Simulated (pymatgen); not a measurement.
# X-ray powder lines of MnO₂

MnO₂ is tetragonal, space group P4₂/mnm (No. 136). What is shown is a simulation from the crystal structure: Co Kα₁ radiation (1.7890 Å), from 0° to 80°, kinematic theory, B factors of 1.0 to 1.3 Å². Lines under 0.5 % of the strongest are left out.

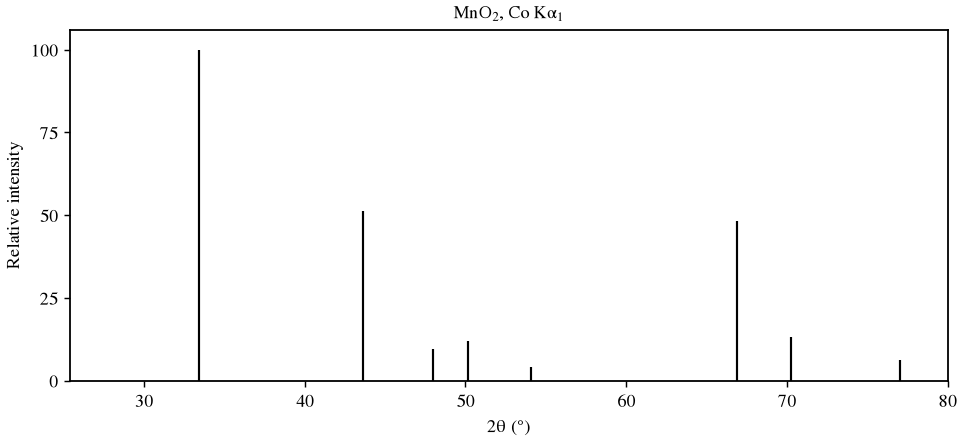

**(110) stands at 33.43° and (002) at 77.02°. What are a and c of this tetragonal cell?** (110) gives a = d√(h² + k²) = 3.110 × 1.414 = 4.40 Å; (002) gives c = 2d = 2 × 1.437 = 2.87 Å.

**Where would the line at 43.66° stand with Cr Kα radiation (2.291 Å)?** The spacing stays at 2.405 Å, so sin θ = 2.291 / (2 × 2.405) = 0.4763 and 2θ = 56.9°.

**What d belongs to the highest line, at 2θ = 33.43°?** d = λ / (2 sin θ) = 1.7890 / (2 × sin 16.715°) = 3.110 Å; the planes are (110).

Cost of the run (pymatgen, X-ray powder pattern, MnO2): 2.2 s of wall time on 1 thread of Arm Neoverse N1, shared host.
